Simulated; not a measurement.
**NbRu: how the settings move a relaxation**

How sensitive is a relaxation of NbRu to its settings? A reference run comes first, then two runs with altered input.

Method: reference: DFT, r2SCAN, PAW with the program's default frozen-core files, scalar-relativistic; relaxation of cell and atoms.

**1. The starting structure**

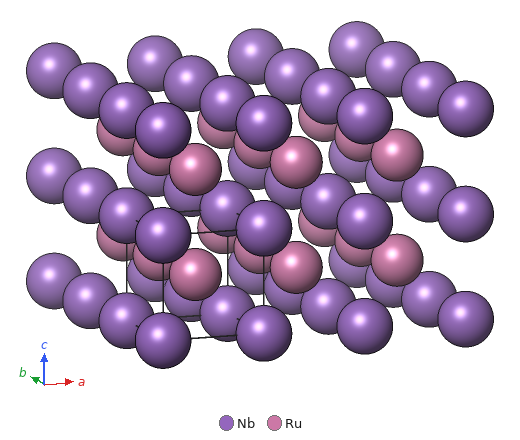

The starting structure, seen slightly off an axis (niobium purple, ruthenium pink). 3×3×2 cells are drawn. Atoms on the faces are drawn again on the opposite ones.

Coordinates:

```xyz
2
Lattice="3.1840 0.0000 0.0000 0.0000 3.1840 0.0000 0.0000 0.0000 3.1840" Properties=species:S:1:pos:R:3 pbc="T T T"
Nb    0.0000    0.0000    0.0000
Ru    1.5920    1.5920    1.5920
```

**2. The reference run**

input.yaml

```yaml
crystal:
  lattice:
    - [3.184, 0.0, 0.0]
    - [0.0, 3.184, 0.0]
    - [0.0, 0.0, 3.184]
  atoms:
    - { symbol: Nb, position: [0.0, 0.0, 0.0] }
    - { symbol: Ru, position: [0.5, 0.5, 0.5] }
kpoints:
  mp_grid: { grid: [10, 10, 10] }
scf:
  occupations: { method: fermi_dirac, width: 0.1 }
hamiltonian:
  xc: r2scan
  pseudopotentials: { kind: paw }
relax:
  f_tol: 0.002
  max_steps: 80
  cell: {}
output:
  forces: true
  stress: true
  write_density: true
  write_potential: true
  elf: true
  volumetric_format: npy
```

Command:

```bash
$ dft run input.yaml --threads 1 --pin off --max-ram 3072MiB --backend cpu --events-out ev --progress --plain --runs-dir out
```

The main lines of its log:

```text
[...]
Basis set: ecut = 500 eV, 799 PW (Γ), exchange–correlation on 96×96×96 points (64 copies of the dense FFT grid, shifted against one another)
[...]
k-points: 56 of 1000
[...]
SCF iter   1: F=—  HF=-10454.789641 eV  |F-HF|=—  |Δ(HF+E_count)|=         —  Δρ=1.66e-2  dr2=1.62e-1  dr2_τ=2.92e-2  ethr=1.77e-3  ⟨swp⟩=4.8  Hψ=4466  notcnv=0
preconditioner: auto → none  [metal: Δε(μ)=0.008 eV  Ē_g=5.289 eV  σ=0.100 eV  W_gap=0.02  n_scr=6 (ndim 8)  ℏωp=23.6 eV  f_vac=0.000  D(μ)=2.97/eV (n_scr^D=32)  sad-step TF]
SCF iter   2: F=—  HF=-10454.781786 eV  |F-HF|=—  |Δ(HF+E_count)|=   7.85e-3  Δρ=1.48e-2  dr2=8.07e-2  dr2_τ=2.13e-2  ethr=5.60e-4  ⟨swp⟩=2.0  Hψ=1644  notcnv=0
[...]
relax step   1: F+E_penalty+E_count = -10454.77648993 eV  Δ(F+E_penalty+E_count) = +0.000e0 eV  max|allowed force component| = 3.530e-29 eV/Å  Δτ_max = 0.0000 Å  P = -5.259 GPa  Ω = 32.279 Å³  (7 SCF iters, dr2 threshold 1.00e-7 eV, accepted)
[...]
Basis set: ecut = 500 eV, 751 PW (Γ), exchange–correlation on 96×96×96 points (64 copies of the dense FFT grid, shifted against one another)
[...]
relax step   2: F+E_penalty+E_count = -10454.72831595 eV  Δ(F+E_penalty+E_count) = +4.817e-2 eV  max|allowed force component| = 3.616e-30 eV/Å  Δτ_max = 0.0000 Å  P = +13.552 GPa  Ω = 30.045 Å³  energy of the carried Pulay correction = +1.543e-3 eV  (8 SCF ite
[...]
relax step   3: F+E_penalty+E_count = -10454.78878445 eV  Δ(F+E_penalty+E_count) = -1.229e-2 eV  max|allowed force component| = 1.893e-29 eV/Å  Δτ_max = 0.0000 Å  P = -0.431 GPa  Ω = 31.622 Å³  energy of the carried Pulay correction = +4.427e-4 eV  (10 SCF ite
[...]
relax step   4: F+E_penalty+E_count = -10454.78889602 eV  Δ(F+E_penalty+E_count) = -1.116e-4 eV  max|allowed force component| = 5.621e-30 eV/Å  Δτ_max = 0.0000 Å  P = -0.005 GPa  Ω = 31.567 Å³  energy of the carried Pulay correction = +4.800e-4 eV  (7 SCF iter
[...]
SCF iter   5: F=—  HF=-10454.788436 eV  |F-HF|=—  |Δ(HF+E_count)|=  2.00e-11  Δρ=1.02e-6  dr2=5.53e-11  dr2_τ=7.49e-11  ethr=2.23e-11  ⟨swp⟩=1.2  Hψ=1114  notcnv=0
SCF iter   6: F=-10454.788436 eV  HF=-10454.788436 eV  |F-HF|=0.00e0  |Δ(HF+E_count)|=  1.46e-10  Δρ=1.25e-7  dr2=1.54e-12  dr2_τ=2.27e-12  ethr=1.00e-12  ⟨swp⟩=5.8  Hψ=4866  notcnv=0
[...]
relax step   5: F+E_penalty+E_count = -10454.78843587 eV  Δ(F+E_penalty+E_count) = +4.602e-4 eV  max|allowed force component| = 7.165e-30 eV/Å  Δτ_max = 0.0000 Å  P = -0.015 GPa  Ω = 31.567 Å³  stress off target by 1.50e-2 GPa  SCF on the basis re-selected at 
[...]
SCF converged after 6 iterations
Free energy (F): -10454.788436 eV
[...]
E sigma→0 (E₀):  -10454.741282 eV
[...]
Fermi energy:    21.070841 eV
[...]
  P = ⅓ Tr σ = -0.0150 GPa (-0.150 kbar)
[...]
--- Relaxed structure (4 steps of the walk, 3 accepted, 1 SCFs on fresh bases) ---
[...]
```

It took 7.5 s on 1 thread of AMD EPYC 9R45 (Zen 5), shared host; peak memory 0.49 GiB.

**3. Changing settings: mixing.algorithm anderson, mixing.beta 0.7**

input.yaml, as its differences from that of step 2:

```diff
@@ -12,2 +12,3 @@
   occupations: { method: fermi_dirac, width: 0.1 }
+  mixing: { algorithm: anderson, beta: 0.7 }
 hamiltonian:
@@ -22,5 +23 @@
   stress: true
-  write_density: true
-  write_potential: true
-  elf: true
-  volumetric_format: npy
```

Command:

```bash
$ dft run input.yaml --threads 1 --pin off --max-ram 3072MiB --backend cpu --events-out ev --progress --plain --runs-dir out
```

What it wrote:

```text
Engine: dft
Pseudopotentials: kind: paw
Pseudopotential: Nb, paw, valence charge 13, recommended cutoff 500 eV (meta_gga), Nb.paw
Pseudopotential: Ru, paw, valence charge 16, recommended cutoff 500 eV (meta_gga), Ru.paw
Functional definition: r2SCAN
  parameter k0 = 0.174
  parameter k1 = 0.065
  parameter a1 = 4.9479
  exchange = r2scan_x(k0 = k0, k1 = k1, a1 = a1)
  correlation = r2scan_c
Crystal: 2 atoms, lattice volume = 32.279 Å³
Basis set: ecut = 500 eV, 799 PW (Γ), exchange–correlation on 96×96×96 points (64 copies of the dense FFT grid, shifted against one another)
Bands: 19, of which v1, the nominal top of the filled ones, is band 15 counted from 1 (14 counted from 0)
Symmetry: 48 space group operations
Space group: Pm-3m (ITA 221), of the structure as read, at distance tolerance 3.2e-5 Å
k-points: 56 of 1000
Non-local potential: Nb, projectors of the file, l = 0: 3, l = 1: 2, l = 2: 2, l = 3: 1
Non-local potential: Ru, projectors of the file, l = 0: 3, l = 1: 2, l = 2: 2, l = 3: 1
PAW form: soft (Blöchl's): semilocal exchange-correlation on the pseudo side does not see the compensation charge
PAW frozen core: Nb, regenerated for the run's functional (the file was generated under x = pbe(κ = 0.804, μ = 0.2195149727645171), c = pbe(β = 0.06672455060314922))
PAW frozen core: Ru, regenerated for the run's functional (the file was generated under x = pbe(κ = 0.804, μ = 0.2195149727645171), c = pbe(β = 0.06672455060314922))
PAW one-centre angular grid: Nb, 590 points (default); XC on 160 Gauss nodes
PAW one-centre angular grid: Ru, 590 points (default); XC on 160 Gauss nodes
Initial density: superposition of atomic densities (neutral atoms: chi_scale 0, normalization atom), corrected by the library's trained network
Initial wavefunctions: pseudopotential atomic-orbital guess
Functional: x = r2scan, c = r2scan; τ floored in thin density (d = 2e-4 eV/Å³)
SCF iter   1: F=—  HF=-10454.789641 eV  |F-HF|=—  |Δ(HF+E_count)|=         —  Δρ=1.66e-2  dr2=1.62e-1  dr2_τ=2.92e-2  ethr=1.77e-3  ⟨swp⟩=4.8  Hψ=4466  notcnv=0
preconditioner: auto → none  [metal: Δε(μ)=0.008 eV  Ē_g=5.289 eV  σ=0.100 eV  W_gap=0.02  n_scr=6 (ndim 8)  ℏωp=23.6 eV  f_vac=0.000  D(μ)=2.97/eV (n_scr^D=32)  sad-step TF]
SCF iter   2: F=—  HF=-10454.798959 eV  |F-HF|=—  |Δ(HF+E_count)|=   9.32e-3  Δρ=2.37e-2  dr2=2.76e-1  dr2_τ=4.08e-2  ethr=5.60e-4  ⟨swp⟩=2.0  Hψ=1689  notcnv=0  κ⁻¹=1.0e0(r=1)
SCF iter   3: F=—  HF=-10454.776720 eV  |F-HF|=—  |Δ(HF+E_count)|=   2.22e-2  Δρ=3.19e-3  dr2=2.26e-3  dr2_τ=6.06e-4  ethr=5.60e-4  ⟨swp⟩=2.3  Hψ=1621  notcnv=0  κ⁻¹=1.3e-1(r=2)
SCF iter   4: F=—  HF=-10454.776456 eV  |F-HF|=—  |Δ(HF+E_count)|=   2.65e-4  Δρ=1.30e-3  dr2=2.58e-4  dr2_τ=3.32e-5  ethr=7.78e-6  ⟨swp⟩=2.4  Hψ=1960  notcnv=0  κ⁻¹=5.3e-3(r=3)
SCF iter   5: F=—  HF=-10454.776479 eV  |F-HF|=—  |Δ(HF+E_count)|=   2.31e-5  Δρ=3.81e-4  dr2=1.12e-5  dr2_τ=9.76e-7  ethr=8.89e-7  ⟨swp⟩=2.6  Hψ=1898  notcnv=0  κ⁻¹=1.2e-4(r=4)
SCF iter   6: F=—  HF=-10454.776490 eV  |F-HF|=—  |Δ(HF+E_count)|=   1.11e-5  Δρ=3.74e-5  dr2=2.88e-7  dr2_τ=2.09e-8  ethr=3.86e-8  ⟨swp⟩=2.7  Hψ=1932  notcnv=0  κ⁻¹=6.2e-7(r=5)
SCF iter   7: F=-10454.776490 eV  HF=-10454.776490 eV  |F-HF|=4.98e-8  |Δ(HF+E_count)|=   1.27e-7  Δρ=1.14e-5  dr2=6.23e-8  dr2_τ=4.66e-9  ethr=3.45e-10  ⟨swp⟩=4.0  Hψ=3743  notcnv=0
SCF 1 converged in 7 iterations: F = -10454.776490 eV  dr2 = 6.23e-8
relax step   1: F+E_penalty+E_count = -10454.77648988 eV  Δ(F+E_penalty+E_count) = +0.000e0 eV  max|allowed force component| = 2.662e-29 eV/Å  Δτ_max = 0.0000 Å  P = -5.258 GPa  Ω = 32.279 Å³  (7 SCF iters, dr2 threshold 1.00e-7 eV, accepted)
Crystal: 2 atoms, lattice volume = 30.045 Å³
Basis set: ecut = 500 eV, 751 PW (Γ), exchange–correlation on 96×96×96 points (64 copies of the dense FFT grid, shifted against one another)
Initial density: handed on by an earlier stage of this run
Initial wavefunctions: those handed on with the density
iter 1 solved again at ethr=4.56e-4 eV; its pass at ethr=3.10e-3 eV (dr2=1.32e-1 eV) is discarded
SCF iter   1: F=—  HF=-10454.515865 eV  |F-HF|=—  |Δ(HF+E_count)|=         —  Δρ=1.58e-2  dr2=1.32e-1  dr2_τ=1.90e-1  ethr=4.56e-4  ⟨swp⟩=1.0  Hψ=5791  notcnv=0
preconditioner: auto → none  [metal: Δε(μ)=0.049 eV  Ē_g=5.668 eV  σ=0.100 eV  W_gap=0.12  n_scr=6 (ndim 8)  ℏωp=24.4 eV  f_vac=0.000  D(μ)=2.72/eV (n_scr^D=32)]
SCF iter   2: F=—  HF=-10455.082167 eV  |F-HF|=—  |Δ(HF+E_count)|=   5.66e-1  Δρ=7.72e-2  dr2=3.14e0  dr2_τ=2.24e-1  ethr=4.56e-4  ⟨swp⟩=2.7  Hψ=2215  notcnv=0  κ⁻¹=1.0e0(r=1)
SCF iter   3: F=—  HF=-10454.731261 eV  |F-HF|=—  |Δ(HF+E_count)|=   3.51e-1  Δρ=8.60e-3  dr2=3.64e-2  dr2_τ=2.83e-3  ethr=4.56e-4  ⟨swp⟩=2.4  Hψ=2412  notcnv=0  κ⁻¹=4.8e-2(r=2)
SCF iter   4: F=—  HF=-10454.728281 eV  |F-HF|=—  |Δ(HF+E_count)|=   2.98e-3  Δρ=8.43e-4  dr2=1.80e-4  dr2_τ=1.87e-5  ethr=1.26e-4  ⟨swp⟩=1.2  Hψ=1129  notcnv=0  κ⁻¹=5.4e-5(r=3)
SCF iter   5: F=—  HF=-10454.728337 eV  |F-HF|=—  |Δ(HF+E_count)|=   5.62e-5  Δρ=4.30e-4  dr2=9.06e-5  dr2_τ=1.04e-5  ethr=6.21e-7  ⟨swp⟩=2.0  Hψ=1846  notcnv=0  κ⁻¹=1.3e-5(r=4)
SCF iter   6: F=—  HF=-10454.728328 eV  |F-HF|=—  |Δ(HF+E_count)|=   9.30e-6  Δρ=1.61e-4  dr2=1.35e-5  dr2_τ=9.00e-7  ethr=3.12e-7  ⟨swp⟩=1.2  Hψ=1080  notcnv=0  κ⁻¹=1.3e-6(r=5)
SCF iter   7: F=-10454.728327 eV  HF=-10454.728327 eV  |F-HF|=1.10e-8  |Δ(HF+E_count)|=   1.36e-6  Δρ=1.55e-5  dr2=4.31e-8  dr2_τ=4.38e-9  ethr=6.90e-10  ⟨swp⟩=3.9  Hψ=4253  notcnv=0
SCF 2 converged in 7 iterations: F = -10454.728327 eV  dr2 = 4.31e-8
relax step   2: F+E_penalty+E_count = -10454.72832680 eV  Δ(F+E_penalty+E_count) = +4.816e-2 eV  max|allowed force component| = 7.297e-30 eV/Å  Δτ_max = 0.0000 Å  P = +13.551 GPa  Ω = 30.045 Å³  energy of the carried Pulay correction = +1.543e-3 eV  (7 SCF iters, dr2 threshold 2.00e-7 eV, rejected (line search))
Crystal: 2 atoms, lattice volume = 31.622 Å³
iter 1 solved again at ethr=3.60e-4 eV; its pass at ethr=3.10e-3 eV (dr2=1.05e-1 eV) is discarded
SCF iter   1: F=—  HF=-10454.655050 eV  |F-HF|=—  |Δ(HF+E_count)|=         —  Δρ=1.37e-2  dr2=1.04e-1  dr2_τ=1.00e-1  ethr=3.60e-4  ⟨swp⟩=1.0  Hψ=5670  notcnv=0
preconditioner: auto → none  [metal: Δε(μ)=0.009 eV  Ē_g=5.335 eV  σ=0.100 eV  W_gap=0.02  n_scr=6 (ndim 8)  ℏωp=23.8 eV  f_vac=0.000  D(μ)=2.95/eV (n_scr^D=32)]
SCF iter   2: F=—  HF=-10455.107464 eV  |F-HF|=—  |Δ(HF+E_count)|=   4.52e-1  Δρ=7.34e-2  dr2=3.12e0  dr2_τ=2.12e-1  ethr=3.60e-4  ⟨swp⟩=2.2  Hψ=2139  notcnv=0  κ⁻¹=1.0e0(r=1)
SCF iter   3: F=—  HF=-10454.789277 eV  |F-HF|=—  |Δ(HF+E_count)|=   3.18e-1  Δρ=3.14e-3  dr2=5.00e-3  dr2_τ=5.00e-4  ethr=3.60e-4  ⟨swp⟩=2.2  Hψ=2322  notcnv=0  κ⁻¹=2.8e-2(r=2)
SCF iter   4: F=—  HF=-10454.788795 eV  |F-HF|=—  |Δ(HF+E_count)|=   4.81e-4  Δρ=7.31e-4  dr2=1.44e-4  dr2_τ=6.48e-5  ethr=1.73e-5  ⟨swp⟩=2.3  Hψ=1685  notcnv=0  κ⁻¹=6.1e-4(r=3)
SCF iter   5: F=—  HF=-10454.788777 eV  |F-HF|=—  |Δ(HF+E_count)|=   1.85e-5  Δρ=2.45e-4  dr2=5.81e-6  dr2_τ=1.76e-6  ethr=4.96e-7  ⟨swp⟩=2.1  Hψ=1857  notcnv=0  κ⁻¹=1.4e-5(r=4)
SCF iter   6: F=—  HF=-10454.788785 eV  |F-HF|=—  |Δ(HF+E_count)|=   8.15e-6  Δρ=4.38e-5  dr2=4.41e-7  dr2_τ=6.78e-8  ethr=2.00e-8  ⟨swp⟩=2.0  Hψ=1706  notcnv=0  κ⁻¹=1.6e-7(r=5)
SCF iter   7: F=—  HF=-10454.788784 eV  |F-HF|=—  |Δ(HF+E_count)|=   7.88e-7  Δρ=9.12e-6  dr2=6.58e-9  dr2_τ=1.28e-9  ethr=1.52e-9  ⟨swp⟩=2.5  Hψ=1801  notcnv=0  κ⁻¹=2.2e-8(r=6)
SCF iter   8: F=—  HF=-10454.788784 eV  |F-HF|=—  |Δ(HF+E_count)|=   5.84e-9  Δρ=3.06e-6  dr2=1.23e-9  dr2_τ=9.41e-11  ethr=2.27e-11  ⟨swp⟩=2.3  Hψ=1684  notcnv=0  κ⁻¹=7.3e-10(r=7)
SCF iter   9: F=—  HF=-10454.788784 eV  |F-HF|=—  |Δ(HF+E_count)|=  4.62e-10  Δρ=2.89e-7  dr2=2.12e-11  dr2_τ=1.94e-12  ethr=4.25e-12  ⟨swp⟩=2.3  Hψ=1565  notcnv=0  κ⁻¹=2.8e-12(r=7)
SCF iter  10: F=-10454.788784 eV  HF=-10454.788784 eV  |F-HF|=1.82e-12  |Δ(HF+E_count)|=  3.64e-12  Δρ=4.48e-8  dr2=3.73e-13  dr2_τ=4.58e-14  ethr=1.00e-12  ⟨swp⟩=5.0  Hψ=4586  notcnv=0
SCF 3 converged in 10 iterations: F = -10454.788784 eV  dr2 = 3.73e-13
relax step   3: F+E_penalty+E_count = -10454.78878434 eV  Δ(F+E_penalty+E_count) = -1.229e-2 eV  max|allowed force component| = 2.130e-29 eV/Å  Δτ_max = 0.0000 Å  P = -0.431 GPa  Ω = 31.622 Å³  energy of the carried Pulay correction = +4.427e-4 eV  (10 SCF iters, accepted)
Crystal: 2 atoms, lattice volume = 31.567 Å³
iter 1 solved again at ethr=3.70e-7 eV; its pass at ethr=3.10e-3 eV (dr2=1.07e-4 eV) is discarded
SCF iter   1: F=—  HF=-10454.788748 eV  |F-HF|=—  |Δ(HF+E_count)|=         —  Δρ=4.38e-4  dr2=1.08e-4  dr2_τ=1.12e-4  ethr=3.70e-7  ⟨swp⟩=3.0  Hψ=5477  notcnv=0
preconditioner: auto → none  [metal: Δε(μ)=0.014 eV  Ē_g=5.360 eV  σ=0.100 eV  W_gap=0.03  n_scr=6 (ndim 8)  ℏωp=23.8 eV  f_vac=0.000  D(μ)=2.92/eV (n_scr^D=32)]
SCF iter   2: F=—  HF=-10454.789227 eV  |F-HF|=—  |Δ(HF+E_count)|=   4.79e-4  Δρ=2.45e-3  dr2=3.44e-3  dr2_τ=2.33e-4  ethr=3.70e-7  ⟨swp⟩=2.0  Hψ=1952  notcnv=0  κ⁻¹=1.0e0(r=1)
SCF iter   3: F=—  HF=-10454.788896 eV  |F-HF|=—  |Δ(HF+E_count)|=   3.30e-4  Δρ=1.25e-4  dr2=8.06e-6  dr2_τ=6.78e-7  ethr=3.70e-7  ⟨swp⟩=2.0  Hψ=1844  notcnv=0  κ⁻¹=2.8e-2(r=2)
SCF iter   4: F=-10454.788896 eV  HF=-10454.788896 eV  |F-HF|=8.37e-9  |Δ(HF+E_count)|=   4.35e-7  Δρ=2.11e-5  dr2=8.01e-8  dr2_τ=2.58e-8  ethr=6.90e-10  ⟨swp⟩=3.4  Hψ=4116  notcnv=0
SCF 4 converged in 4 iterations: F = -10454.788896 eV  dr2 = 8.01e-8
relax step   4: F+E_penalty+E_count = -10454.78889601 eV  Δ(F+E_penalty+E_count) = -1.117e-4 eV  max|allowed force component| = 4.865e-30 eV/Å  Δτ_max = 0.0000 Å  P = -0.002 GPa  Ω = 31.567 Å³  energy of the carried Pulay correction = +4.800e-4 eV  (4 SCF iters, dr2 threshold 2.00e-7 eV, accepted)
Initial wavefunctions: pseudopotential atomic-orbital guess (no wavefunctions were taken with the density)
iter 1 solved again at ethr=4.71e-8 eV; its pass at ethr=3.10e-3 eV (dr2=1.36e-5 eV) is discarded
SCF iter   1: F=—  HF=-10454.788436 eV  |F-HF|=—  |Δ(HF+E_count)|=         —  Δρ=7.53e-5  dr2=2.48e-7  dr2_τ=2.35e-6  ethr=4.71e-8  ⟨swp⟩=3.0  Hψ=7697  notcnv=0
preconditioner: auto → none  [metal: Δε(μ)=0.014 eV  Ē_g=5.360 eV  σ=0.100 eV  W_gap=0.04  n_scr=6 (ndim 8)  ℏωp=23.8 eV  f_vac=0.000  D(μ)=2.92/eV (n_scr^D=32)]
SCF iter   2: F=—  HF=-10454.788436 eV  |F-HF|=—  |Δ(HF+E_count)|=   2.94e-7  Δρ=2.32e-5  dr2=3.85e-8  dr2_τ=2.25e-8  ethr=8.55e-10  ⟨swp⟩=2.3  Hψ=1744  notcnv=0  κ⁻¹=1.0e0(r=1)
SCF iter   3: F=—  HF=-10454.788436 eV  |F-HF|=—  |Δ(HF+E_count)|=   1.03e-7  Δρ=3.32e-5  dr2=6.32e-7  dr2_τ=4.64e-8  ethr=1.33e-10  ⟨swp⟩=2.3  Hψ=1889  notcnv=0  κ⁻¹=1.8e-1(r=2)
SCF iter   4: F=—  HF=-10454.788436 eV  |F-HF|=—  |Δ(HF+E_count)|=   5.88e-8  Δρ=8.70e-6  dr2=2.34e-8  dr2_τ=3.03e-9  ethr=1.33e-10  ⟨swp⟩=2.1  Hψ=1802  notcnv=0  κ⁻¹=7.7e-3(r=3)
SCF iter   5: F=—  HF=-10454.788436 eV  |F-HF|=—  |Δ(HF+E_count)|=   2.11e-9  Δρ=7.93e-7  dr2=1.25e-10  dr2_τ=4.00e-11  ethr=8.08e-11  ⟨swp⟩=2.0  Hψ=1371  notcnv=0  κ⁻¹=4.8e-4(r=4)
SCF iter   6: F=-10454.788436 eV  HF=-10454.788436 eV  |F-HF|=9.09e-12  |Δ(HF+E_count)|=  2.00e-11  Δρ=2.78e-7  dr2=6.19e-12  dr2_τ=1.19e-12  ethr=1.00e-12  ⟨swp⟩=5.6  Hψ=4812  notcnv=0
SCF 5 converged in 6 iterations: F = -10454.788436 eV  dr2 = 6.19e-12
relax step   5: F+E_penalty+E_count = -10454.78843587 eV  Δ(F+E_penalty+E_count) = +4.601e-4 eV  max|allowed force component| = 3.024e-30 eV/Å  Δτ_max = 0.0000 Å  P = -0.015 GPa  Ω = 31.567 Å³  stress off target by 1.50e-2 GPa  SCF on the basis re-selected at this cell (its energy is not comparable with the rows above)  (6 SCF iters)
basis re-selected at this cell: Δ(F+E_penalty+E_count) = +4.601e-4 eV, ΔP = -0.013 GPa vs the last step (what re-selecting the basis moved, of the pressure what is left beyond the Pulay correction that the steps carried, after the strain that the cell walked since its last selection, with what the two solves' SCF thresholds leave and, on support functions, any second-order correction that the steps lacked; it is no measure of the basis error at this ecutwfc). This SCF's stress stands 1.50e-2 GPa from its target on what of the cell is left free (relax.cell.stress_tol is 5.00e-2 GPa) and its largest allowed force component is 3.02e-30 eV/Å (relax.f_tol is 2.00e-3 eV/Å): within both
SCF converged after 6 iterations
Stability not checked: this state was not tested for a lower state beside it, because the mixer in use, unlike msr1, does not test its closes by its own steps (another_mixer; see scf.mixing.algorithm and scf.lower_state_search)
Free energy (F): -10454.788436 eV
Harris-Foulkes:  -10454.788436 eV  (|F-HF|=9.09e-12)
Internal energy: -10454.694129 eV  (E = F + TS)
E sigma→0 (E₀):  -10454.741282 eV
Entropy (-TS):   -0.094307 eV (-47.154 meV/atom)
Fermi energy:    21.070842 eV
--- Per-component energies (eV) ---
  E_band       = -164.927444
  E_kinetic    = 908.766348
  E_local      = -2059.903108  (includes V_loc(G=0)·N_el)
  E_nonlocal   = 461.462831
  E_hartree    = 665.976475
  E_xc         = -354.296883
  E_vxc        = -504.133929  (∫ρ·V_xc dr)
  E_paw        = -6569.120936  (= ΣΔE_a)
  E_vpaw       = -336.763056  (= ΣTr[D̂ρ^β])
  E_aug_tail   = 0.000091  (compensation charges beyond the density's cutoff)
  E_vtau       = 33.690430  (kinetic-family band-sum trace: ∫τ·v_τ [+ j·A + Jᵃ·Aᵃ] dr)
  E_ewald      = -3507.075561
  E_core_change = -0.503386  (= ΣΔE_core)
  E_smearing   = -0.094307  (= −TS)
  E_closure    = 0.000000  (closes the sum)
  Σ components = -10454.788436   (vs F -10454.788436, Δ=0.00e0)
--- Forces (eV/Å), atoms counted from 1 ---
  atom   1  Nb    -0.00000000     0.00000000     0.00000000
  atom   2  Ru    -0.00000000     0.00000000     0.00000000
  max |Σ_I F_I| component: 6.57e-30 eV/Å
--- Stress (GPa, compression-positive) ---
       -0.014971       0.000000       0.000000
        0.000000      -0.014971      -0.000000
        0.000000      -0.000000      -0.014971
  P = ⅓ Tr σ = -0.0150 GPa (-0.150 kbar)
--- Relaxed structure (4 steps of the walk, 3 accepted, 1 SCFs on fresh bases) ---
  F+E_penalty+E_count = -10454.78843587 eV   max|allowed force component| = 3.024e-30 eV/Å   (the final SCF, on the basis selected at the relaxed cell)
  cell:  # Å, volume = 31.5669 Å³
    - [3.160415516278936, -1.8055593228630336e-34, -4.012354050806741e-35]
    - [-1.163582674733955e-34, 3.160415516278936, 6.419766481290786e-35]
    - [2.16667118743564e-34, 6.419766481290786e-35, 3.160415516278936]
  atoms:
    - { symbol: Nb, position: [-7.678938074958348e-47, 2.865275401103861e-49, 2.3408381773460992e-97] }
    - { symbol: Ru, position: [0.5, 0.5, 0.5] }
```

Wall time 6.6 s (1 thread of AMD EPYC 9R45 (Zen 5), shared host); peak memory 0.48 GiB.

Same state: the changed mixing leaves the energy within 0.5 meV/atom.

(Continued in part 2 of 2.)
